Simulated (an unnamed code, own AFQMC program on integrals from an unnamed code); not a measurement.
# NHO (singlet): quantum Monte Carlo beside coupled cluster, cc-pVDZ

How near does AFQMC come to the top of the ladder for NHO (singlet)?

Computed with the unnamed code, Gaussian basis, and an in-house AFQMC program on its integrals; all values are calculated. Level: cc-pVDZ, frozen cores.

To be run: PBE (unrestricted); r2SCAN (unrestricted); PBE0 (unrestricted); B3LYP (unrestricted); wB97M-V (unrestricted); B2PLYP (unrestricted); CCSD(T) on RHF; CCSDT(Q) on RHF; Phaseless AFQMC, CISD trial on RHF; Phaseless AFQMC, single-determinant trial on RHF; Free-projection AFQMC, CISD trial on RHF; Phaseless AFQMC, CISD trial on RHF; Free-projection AFQMC, CISD trial on RHF; UHF; CCSD(T) on UHF; CCSDT(Q) on UHF; Phaseless AFQMC, CISD trial on UHF; Phaseless AFQMC, single-determinant trial on UHF; Free-projection AFQMC, CISD trial on UHF; Phaseless AFQMC, CISD trial on UHF; Free-projection AFQMC, CISD trial on UHF.

### Step 1. The system

The geometry is a PBE0/def2-TZVP stationary point (not a proven minimum).

3 atoms, charge 0, spin multiplicity 1.

Atoms are counted from 1 here; the program's logs count them from 0.

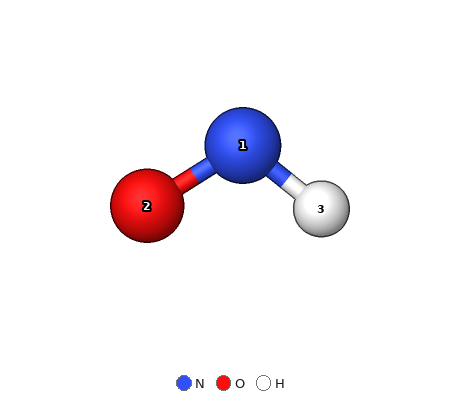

The structure; nitrogen blue, oxygen red, hydrogen white; atoms are numbered from 1 in the order of the file.

### Step 2. PBE (unrestricted)

in.yaml reads:

```yaml
crystal:
  periodic: [false, false, false]
  atoms:
    - {symbol: N, position_ang: [0.000000, -0.133916, 0.588487]}
    - {symbol: O, position_ang: [0.000000, 0.066844, -0.584306]}
    - {symbol: H, position_ang: [0.000000, 0.799908, 1.097088]}
basis:
  gaussian: {orbitals: cc-pVDZ}
magnetization: {spin_polarized: true, initial_magnetization: 0}
hamiltonian: {xc: {name: PBE}}
output: {orbitals: {seedname: orbitals}}
```

Command:

```sh
> dft run in.yaml --threads 1 --pin off --events-out ev --progress --plain --max-ram 1843MiB
```

Log, shortened:

```text
Functional definition: PBE
  name "PBE"
  cite "Perdew, Burke & Ernzerhof, Phys. Rev. Lett. 77, 3865 (1996) doi:10.1103/PhysRevLett.77.3865"
  parent pbe
[...]
391 factors; their error is unknown
[...]
mean field -3546.91016050 eV, -130.3465442163 hartree, gradient 9.8e-6 eV, S^2 0.186561; 7 other end points of the search recorded, 0 dependent functions left out
reference -3546.91017409 eV, -130.3465447157 hartree; 8, 8 occupied and 25, 25 virtual orbitals, 391 factors
Total energy: -3546.91017409 eV, -130.3465447157 hartree
```

It took 1.7 s on 1 thread of Arm Neoverse V1, shared host.

From the report: ⟨S²⟩ of the determinant 0.187 (pure singlet: 0.00).

### Step 3. r2SCAN (unrestricted)

in.yaml, as its differences from that of step 2:

```diff
@@ -9,3 +9,2 @@
 magnetization: {spin_polarized: true, initial_magnetization: 0}
-hamiltonian: {xc: {name: PBE}}
-output: {orbitals: {seedname: orbitals}}
+hamiltonian: {xc: {name: r2SCAN}}
```

Launched as before.

Log, shortened:

```text
Functional definition: r2SCAN
  name "r2SCAN"
  cite "Furness, Kaplan, Ning, Perdew & Sun, J. Phys. Chem. Lett. 11, 8208 (2020) doi:10.1021/acs.jpclett.0c02405"
  cite "Furness, Kaplan, Ning, Perdew & Sun, J. Phys. Chem. Lett. 11, 9248 (2020) doi:10.1021/acs.jpclett.0c03077"
  parent r2scan
[...]
391 factors; their error is unknown
[...]
mean field -3548.74089219 eV, -130.4138223651 hartree, gradient 2.4e-5 eV, S^2 0.294124; 6 other end points of the search recorded, 0 dependent functions left out
reference -3548.74089636 eV, -130.4138225181 hartree; 8, 8 occupied and 25, 25 virtual orbitals, 391 factors
Total energy: -3548.74089636 eV, -130.4138225181 hartree
```

Run time: 3.8 s. Hardware: 1 thread of Arm Neoverse V1, shared host.

From the report: ⟨S²⟩ of the determinant 0.294 (pure singlet: 0.00).

### Step 4. PBE0 (unrestricted)

in.yaml, as its differences from that of step 3:

```diff
@@ -9,2 +9,3 @@
 magnetization: {spin_polarized: true, initial_magnetization: 0}
-hamiltonian: {xc: {name: r2SCAN}}
+hamiltonian: {xc: {name: PBE0}}
+output: {orbitals: {seedname: orbitals}}
```

Same command.

Log, shortened:

```text
Functional definition: PBE0
  name "PBE0"
  cite "Adamo & Barone, J. Chem. Phys. 110, 6158 (1999) doi:10.1063/1.478522"
  cite "Perdew, Burke & Ernzerhof, Phys. Rev. Lett. 77, 3865 (1996) doi:10.1103/PhysRevLett.77.3865"
  parent pbe
[...]
309 factors; integrals over basis functions are off by at most 1.7e-3 eV
[...]
mean field -3546.73912424 eV, -130.3402587498 hartree, gradient 1.9e-5 eV, S^2 0.238791; 4 other end points of the search recorded, 0 dependent functions left out
reference -3546.73913492 eV, -130.3402591421 hartree; 8, 8 occupied and 25, 25 virtual orbitals, 309 factors
Total energy: -3546.73913492 eV, -130.3402591421 hartree
```

Run time: 1.3 s. Hardware: 1 thread of Arm Neoverse V1, shared host.

From the report: ⟨S²⟩ of the determinant 0.239 (pure singlet: 0.00).

### Step 5. B3LYP (unrestricted)

in.yaml, as its differences from that of step 4:

```diff
@@ -9,3 +9,2 @@
 magnetization: {spin_polarized: true, initial_magnetization: 0}
-hamiltonian: {xc: {name: PBE0}}
-output: {orbitals: {seedname: orbitals}}
+hamiltonian: {xc: {name: B3LYP}}
```

Launched as before.

Log, shortened:

```text
Functional definition: B3LYP
  name "B3LYP"
  cite "Stephens, Devlin, Chabalowski & Frisch, J. Phys. Chem. 98, 11623 (1994) doi:10.1021/j100096a001"
  cite "Becke, Phys. Rev. A 38, 3098 (1988) doi:10.1103/PhysRevA.38.3098"
  cite "Lee, Yang & Parr, Phys. Rev. B 37, 785 (1988) doi:10.1103/PhysRevB.37.785"
  cite "Vosko, Wilk & Nusair, Can. J. Phys. 58, 1200 (1980) doi:10.1139/p80-159"
[...]
309 factors; integrals over basis functions are off by at most 1.7e-3 eV
[...]
mean field -3550.53989127 eV, -130.4799343619 hartree, gradient 2.2e-5 eV, S^2 0.155646; 4 other end points of the search recorded, 0 dependent functions left out
reference -3550.54000489 eV, -130.4799385373 hartree; 8, 8 occupied and 25, 25 virtual orbitals, 309 factors
Total energy: -3550.54000489 eV, -130.4799385373 hartree
```

Run time: 1.3 s. Hardware: 1 thread of Arm Neoverse V1, shared host.

From the report: ⟨S²⟩ of the determinant 0.156 (pure singlet: 0.00).

### Step 6. wB97M-V (unrestricted)

in.yaml, as its differences from that of step 5:

```diff
@@ -9,2 +9,3 @@
 magnetization: {spin_polarized: true, initial_magnetization: 0}
-hamiltonian: {xc: {name: B3LYP}}
+hamiltonian: {xc: {name: wB97M-V}}
+output: {orbitals: {seedname: orbitals}}
```

Same command.

Log, shortened:

```text
Functional definition: wB97M-V
  name "wB97M-V"
  cite "Mardirossian & Head-Gordon, J. Chem. Phys. 144, 214110 (2016) doi:10.1063/1.4952647"
  cite "Becke, J. Chem. Phys. 107, 8554 (1997) doi:10.1063/1.475007"
  cite "Vydrov & Van Voorhis, J. Chem. Phys. 133, 244103 (2010) doi:10.1063/1.3521275"
  # Of w^i u^j: cxij and so on, Table III.
[...]
  gx(w, u) = 1 - cx + cx01*u + cx10*w
[...]
309 factors; integrals over basis functions are off by at most 1.7e-3 eV
75 factors; integrals over basis functions are off by at most 7.0e-6 eV
[...]
mean field -3549.56182472 eV, -130.4439910790 hartree, gradient 1.1e-5 eV, S^2 0.000000; 1 other end points of the search recorded, 0 dependent functions left out
reference -3549.56184119 eV, -130.4439916842 hartree; 8, 8 occupied and 25, 25 virtual orbitals, 309 factors
Total energy: -3549.56184119 eV, -130.4439916842 hartree
```

It took 2.7 s on 1 thread of Arm Neoverse V1, shared host.

From the report: ⟨S²⟩ of the determinant 0.000 (pure singlet: 0.00).

### Step 7. B2PLYP (unrestricted)

in.yaml, as its differences from that of step 6:

```diff
@@ -9,3 +9,3 @@
 magnetization: {spin_polarized: true, initial_magnetization: 0}
-hamiltonian: {xc: {name: wB97M-V}}
-output: {orbitals: {seedname: orbitals}}
+hamiltonian: {xc: {name: B2PLYP}}
+correlation: {electrons: outside_noble_gas}
```

The command is unchanged.

Log, shortened:

```text
Functional definition: B2PLYP
  name "B2PLYP"
  cite "Grimme, J. Chem. Phys. 124, 034108 (2006) doi:10.1063/1.2148954"
  cite "Becke, Phys. Rev. A 38, 3098 (1988) doi:10.1103/PhysRevA.38.3098"
  cite "Lee, Yang & Parr, Phys. Rev. B 37, 785 (1988) doi:10.1103/PhysRevB.37.785"
[...]
309 factors; integrals over basis functions are off by at most 1.7e-3 eV
[...]
mean field -3544.38428055 eV, -130.2537198402 hartree, gradient 1.8e-6 eV, S^2 0.261376; 6 other end points of the search recorded, 0 dependent functions left out
2 core orbitals not correlated: weight in the atoms' cores, before any rotation towards them, 1.000 or more for the frozen orbitals, at most 0.000 for the correlated occupied ones
reference -3544.38435437 eV, -130.2537225529 hartree; 6, 6 occupied and 25, 25 virtual orbitals, 309 factors
second order -11.45454790 eV of doubles, -0.00000000 eV of singles
Total energy: -3547.47708230 eV, -130.3673782081 hartree
```

Wall time 1.8 s (1 thread of Arm Neoverse V1, shared host).

From the report: ⟨S²⟩ of the determinant 0.261 (pure singlet: 0.00).

### Step 8. CCSD(T) on RHF

in.yaml, as its differences from that of step 7:

```diff
@@ -8,4 +8,3 @@
   gaussian: {orbitals: cc-pVDZ}
-magnetization: {spin_polarized: true, initial_magnetization: 0}
-hamiltonian: {xc: {name: B2PLYP}}
-correlation: {electrons: outside_noble_gas}
+magnetization: {spin_polarized: false}
+correlation: {method: ccsd_t, electrons: outside_noble_gas, hamiltonian_folder: ham}
```

The command is unchanged.

Log, shortened:

```text
Functional definition: HF
  name "HF"
  cite "Fock, Z. Phys. 61, 126 (1930) doi:10.1007/BF01340294"
  parent pbe
[...]
309 factors; integrals over basis functions are off by at most 1.7e-3 eV
[...]
mean field -3532.03792737 eV, -129.7999997296 hartree, gradient 2.3e-6 eV, S^2 0.000000; 0 other end points of the search recorded, 0 dependent functions left out; unrestricted orbitals would lower it
[...]
reference -3532.03792737 eV, -129.7999997296 hartree; 6, 6 occupied and 25, 25 virtual orbitals, 309 factors
second order -9.42121711 eV of doubles, -0.00000000 eV of singles
cycle   1  -9.35819220 eV  change    6.3e-2 eV  update   7.7e-2
[...]
cycle  12  -9.75834145 eV  change    5.9e-6 eV  update   2.7e-6
perturbative correction -0.31308321 eV, -0.0115055957 hartree
Total energy: -3542.10935203 eV, -130.1701177592 hartree
```

Wall time 0.33 s (1 thread of Arm Neoverse V1, shared host).

From the report: correlation -10.0714 eV; T1 0.015; largest double amplitude 0.15.

This run also writes the integrals to the folder ham.

### Step 9. CCSDT(Q) on RHF

in.yaml, as its differences from that of step 8:

```diff
@@ -9,2 +9,2 @@
 magnetization: {spin_polarized: false}
-correlation: {method: ccsd_t, electrons: outside_noble_gas, hamiltonian_folder: ham}
+correlation: {method: ccsdt_q, electrons: outside_noble_gas}
```

Same command.

Log, shortened:

```text
Functional definition: HF
  name "HF"
  cite "Fock, Z. Phys. 61, 126 (1930) doi:10.1007/BF01340294"
  parent pbe
[...]
573 factors; integrals over basis functions are off by at most 1.8e-7 eV
[...]
mean field -3532.03796478 eV, -129.8000011043 hartree, gradient 2.2e-6 eV, S^2 0.000000; 0 other end points of the search recorded, 0 dependent functions left out; unrestricted orbitals would lower it
[...]
reference -3532.03796478 eV, -129.8000011043 hartree; 6, 6 occupied and 25, 25 virtual orbitals, 573 factors
second order -9.42124583 eV of doubles, -0.00000000 eV of singles
cycle   1  -9.35819439 eV  change    6.3e-2 eV  update   8.9e-2
[...]
cycle  16  -10.08053253 eV  change   -1.3e-6 eV  update   1.3e-6
perturbative correction -0.04268508 eV, -0.0015686478 hartree
Total energy: -3542.16118239 eV, -130.1720224897 hartree
```

It took 3.2 s on 1 thread of Arm Neoverse V1, shared host.

From the report: correlation -10.1232 eV; T1 0.015; largest double amplitude 0.17.

### Step 10. Phaseless AFQMC, CISD trial on RHF

It reads the integrals that the CCSD(T) run on this determinant wrote.

Command:

```sh
> afqmc ham --method phaseless --trial cisd --walkers 90 --populations 1 --least-time 40 --time-step 0.005 --steps-per-block 50 --equilibration-blocks 28 --max-blocks 300 --target-error 0.00042 --factor-cut 1e-05 --seed 7326 --release-times 0.24,0.51,0.99,1.62,2.4 --release-step 0.03 --release-every 4 --taylor-order 6
```

Log:

```text
orbitals 31  electrons 6 6  factors 233 of 309
reference energy -129.79999973 Eh
CCSD correlation -0.35861234 Eh in 13 cycles, weight of the determinant in the CISD state 0.8857
energy of the start -130.158612 Eh
 block  time / (1/Eh)  mean weight  energy / Eh
     1     0.250  1.0006  -130.155248
     2     0.500  0.9980  -130.164190
     3     0.750  1.0007  -130.158763
     4     1.000  1.0001  -130.166399
     5     1.250  0.9981  -130.161983
     6     1.500  0.9989  -130.170781
     7     1.750  0.9972  -130.164921
     8     2.000  1.0019  -130.167090
     9     2.250  0.9995  -130.171579
    10     2.500  1.0007  -130.163075
    17     4.250  0.9991  -130.166594
    25     6.250  0.9995  -130.175501
    33     8.250  1.0000  -130.174523
    41    10.250  0.9987  -130.170633
    49    12.250  0.9996  -130.170827
    57    14.250  0.9983  -130.167387
    65    16.250  0.9971  -130.173325
    73    18.250  1.0006  -130.165921
    81    20.250  1.0004  -130.158100
    89    22.250  1.0004  -130.166116
    97    24.250  1.0013  -130.171670
   105    26.250  1.0024  -130.172207
   113    28.250  0.9992  -130.179547
   121    30.250  1.0007  -130.172823
   129    32.250  0.9985  -130.173514
   137    34.250  0.9997  -130.181511
   145    36.250  1.0051  -130.171388
   153    38.250  0.9992  -130.172031
   161    40.250  1.0019  -130.165551
   169    42.250  1.0027  -130.171925
   177    44.250  1.0004  -130.174723
   185    46.250  1.0010  -130.172655
   193    48.250  1.0005  -130.177950
   201    50.250  0.9998  -130.174620
   209    52.250  1.0004  -130.179097
   217    54.250  0.9988  -130.172056
   225    56.250  0.9986  -130.166178
   233    58.250  1.0015  -130.183654
   241    60.250  1.0019  -130.167108
   249    62.250  1.0017  -130.174686
   257    64.250  1.0008  -130.171680
   265    66.250  1.0012  -130.172218
   273    68.250  0.9981  -130.179770
   281    70.250  0.9983  -130.173106
   289    72.250  0.9990  -130.172757
   297    74.250  0.9989  -130.165081
   305    76.250  0.9999  -130.173765
   313    78.250  1.0005  -130.171599
   321    80.250  1.0047  -130.166799
blocks merged  error / Eh  count
     1  0.000411  300
     2  0.000456  150
     4  0.000454  75
     8  0.000540  37
    16  0.000451  18
    32  0.000399  9
released: time / (1/Eh)  energy / Eh  error  mean overlap
  0.24  -130.172256  0.000634  0.9930
  0.51  -130.172315  0.000642  0.9929
  0.99  -130.172534  0.000636  0.9795
  1.62  -130.172785  0.000841  0.9641
  2.40  -130.171671  0.001056  0.9689
energy -130.171867 +/- 0.000540 Eh
```

Energy -3542.1569 ± 0.0147 eV. Caveats: constraint bias not in the error.

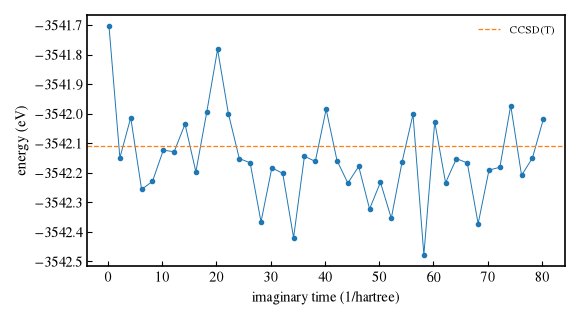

Block energies along the walk.

### Step 11. Phaseless AFQMC, single-determinant trial on RHF

It reads the integrals that the CCSD(T) run on this determinant wrote.

Command:

```sh
> afqmc ham --method phaseless --trial hf --walkers 180 --populations 1 --least-time 40 --time-step 0.005 --steps-per-block 20 --equilibration-blocks 112 --max-blocks 600 --target-error 0.00126 --factor-cut 1e-05 --seed 3151 --taylor-order 6
```

Log:

```text
orbitals 31  electrons 6 6  factors 233 of 309
reference energy -129.79999973 Eh
CCSD correlation -0.35861234 Eh in 13 cycles, weight of the determinant in the CISD state 0.8857
energy of the start -129.800000 Eh
 block  time / (1/Eh)  mean weight  energy / Eh
     1     0.100  1.0022  -129.911318
     2     0.200  1.0043  -129.966159
     3     0.300  1.0025  -130.025355
     4     0.400  1.0022  -130.055078
     5     0.500  0.9991  -130.070108
     6     0.600  1.0001  -130.066085
     7     0.700  1.0032  -130.103594
     8     0.800  1.0011  -130.139011
     9     0.900  1.0020  -130.135152
    10     1.000  0.9994  -130.155904
    18     1.800  1.0028  -130.193239
    35     3.500  0.9999  -130.165106
    52     5.200  1.0005  -130.159950
    69     6.900  1.0020  -130.234297
    86     8.600  1.0006  -130.164939
   103    10.300  1.0015  -130.116302
   120    12.000  0.9998  -130.202093
   137    13.700  1.0016  -130.182458
   154    15.400  0.9983  -130.141012
   171    17.100  0.9978  -130.109044
   188    18.800  0.9985  -130.142143
   205    20.500  1.0016  -130.181564
   222    22.200  0.9988  -130.190608
   239    23.900  1.0005  -130.187021
   256    25.600  1.0019  -130.175976
   273    27.300  0.9996  -130.159806
   290    29.000  1.0001  -130.155684
   307    30.700  1.0012  -130.258290
   324    32.400  1.0001  -130.167475
   341    34.100  0.9998  -130.172330
   358    35.800  0.9964  -130.143137
   375    37.500  0.9982  -130.206048
   392    39.200  1.0003  -130.165826
   409    40.900  0.9997  -130.165708
   426    42.600  0.9994  -130.146669
   443    44.300  1.0014  -130.208847
   460    46.000  0.9989  -130.131480
   477    47.700  1.0004  -130.158291
   494    49.400  0.9993  -130.126675
   511    51.100  1.0000  -130.175243
   528    52.800  1.0000  -130.147759
   545    54.500  1.0018  -130.176168
   562    56.200  1.0024  -130.205959
   579    57.900  1.0025  -130.196872
   596    59.600  1.0014  -130.179573
   613    61.300  0.9969  -130.166033
   630    63.000  0.9984  -130.203674
   647    64.700  0.9998  -130.183747
   664    66.400  1.0029  -130.196230
   681    68.100  0.9996  -130.123181
   698    69.800  0.9984  -130.164633
blocks merged  error / Eh  count
     1  0.001407  600
     2  0.001794  300
     4  0.002344  150
     8  0.002850  75
    16  0.003320  37
    32  0.003903  18
    64  0.004595  9
energy -130.173550 +/- 0.003903 Eh
```

Energy -3542.2027 ± 0.1062 eV. The run doesn't count as converged. Caveats: constraint bias not in the error; error above the target.

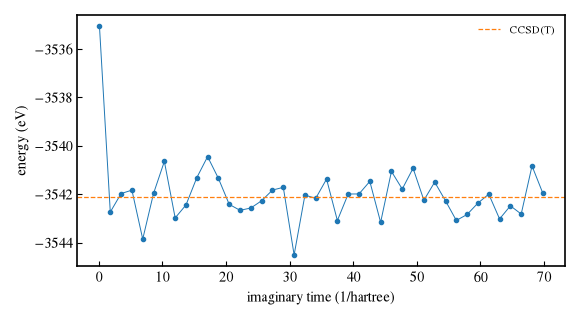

Block energies along the walk.

### Step 12. Free-projection AFQMC, CISD trial on RHF

It reads the integrals that the CCSD(T) run on this determinant wrote.

Command:

```sh
> afqmc ham --method free --trial cisd --walkers 90 --time-step 0.03 --max-blocks 80 --target-error 0.00042 --factor-cut 1e-05 --seed 5951 --times 0,0.21,0.42,0.81,1.2,1.8,2.4,3 --taylor-order 8
```

Log:

```text
orbitals 31  electrons 6 6  factors 233 of 309
reference energy -129.79999973 Eh
CCSD correlation -0.35861234 Eh in 13 cycles, weight of the determinant in the CISD state 0.8857
repeat  energy at the last time / Eh  error
    10  -130.177150  0.002922
    20  -130.172689  0.002073
    30  -130.172650  0.001576
    40  -130.171755  0.001255
    50  -130.171716  0.001110
    60  -130.170955  0.000986
    70  -130.170987  0.000943
    80  -130.171132  0.000884
time / (1/Eh)  energy / Eh  error  mean overlap
  0.00  -130.158801  0.000504  1.1299
  0.21  -130.167066  0.000434  1.1219
  0.42  -130.169233  0.000436  1.1243
  0.81  -130.171829  0.000585  1.1193
  1.20  -130.171500  0.000564  1.1146
  1.80  -130.171184  0.000615  1.1267
  2.40  -130.171304  0.000764  1.1509
  3.00  -130.171132  0.000884  1.1877
energy -130.171132 +/- 0.000884 Eh
```

Energy -3542.1369 ± 0.0241 eV. Caveats: remainder of the start not in the error; error above the target.

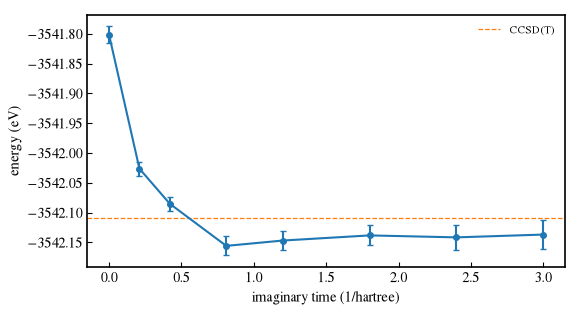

Energy against projection time, with error bars.

### Step 13. Phaseless AFQMC, CISD trial on RHF (settings varied)

It reads the integrals that the CCSD(T) run on this determinant wrote.

Command:

```sh
> afqmc ham --method phaseless --trial cisd --walkers 20 --populations 1 --least-time 40 --time-step 0.02 --steps-per-block 10 --equilibration-blocks 30 --max-blocks 100 --target-error 0.00084 --factor-cut 1e-05 --seed 2290 --release-times 0.2,0.4 --release-step 0.02 --release-every 5 --taylor-order 6
```

Log:

```text
orbitals 31  electrons 6 6  factors 233 of 309
reference energy -129.79999973 Eh
CCSD correlation -0.35861234 Eh in 13 cycles, weight of the determinant in the CISD state 0.8857
energy of the start -130.158612 Eh
 block  time / (1/Eh)  mean weight  energy / Eh
     1     0.200  0.9913  -130.159263
     2     0.400  0.9727  -130.160406
     3     0.600  0.9945  -130.170606
     4     0.800  1.0210  -130.167300
     5     1.000  0.9920  -130.160125
     6     1.200  1.0127  -130.201263
     7     1.400  0.9895  -130.203104
     8     1.600  0.9999  -130.209443
     9     1.800  0.9936  -130.193223
    10     2.000  0.9819  -130.221329
    13     2.600  1.0049  -130.167635
    16     3.200  1.0042  -130.170201
    19     3.800  0.9967  -130.187007
    22     4.400  0.9865  -130.180384
    25     5.000  1.0257  -130.158094
    28     5.600  1.0004  -130.159446
    31     6.200  0.9846  -130.158720
    34     6.800  1.0188  -130.170345
    37     7.400  0.9964  -130.184794
    40     8.000  0.9929  -130.164697
    43     8.600  1.0312  -130.176251
    46     9.200  0.9904  -130.162362
    49     9.800  0.9977  -130.166170
    52    10.400  0.9998  -130.160234
    55    11.000  1.0224  -130.170301
    58    11.600  0.9876  -130.163520
    61    12.200  0.9979  -130.163863
    64    12.800  1.0097  -130.168590
    67    13.400  1.0077  -130.185444
    70    14.000  0.9996  -130.162954
    73    14.600  1.0152  -130.164153
    76    15.200  0.9981  -130.155966
    79    15.800  1.0219  -130.222367
    82    16.400  0.9952  -130.150522
    85    17.000  1.0233  -130.174323
    88    17.600  1.0269  -130.179337
    91    18.200  0.9831  -130.158240
    94    18.800  0.9987  -130.190585
    97    19.400  1.0133  -130.161327
   100    20.000  1.0013  -130.161895
   103    20.600  0.9686  -130.161971
   106    21.200  0.9853  -130.181524
   109    21.800  1.0105  -130.210667
   112    22.400  0.9910  -130.166915
   115    23.000  0.9763  -130.164339
   118    23.600  0.9929  -130.172873
   121    24.200  1.0009  -130.163777
   124    24.800  1.0069  -130.164801
   127    25.400  1.0094  -130.161371
   130    26.000  0.9937  -130.172025
blocks merged  error / Eh  count
     1  0.001534  100
     2  0.001877  50
     4  0.002149  25
     8  0.002346  12
released: time / (1/Eh)  energy / Eh  error  mean overlap
  0.20  -130.177313  0.002711  0.9626
  0.40  -130.176333  0.002657  0.9564
energy -130.171235 +/- 0.002149 Eh
```

Energy -3542.1398 ± 0.0585 eV. The run doesn't count as converged. Caveats: constraint bias not in the error; error not settled; error above the target.

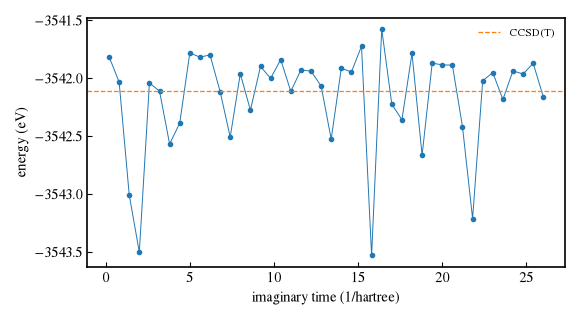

Block energies along the walk.

(Part 1 of 2 ends here.)
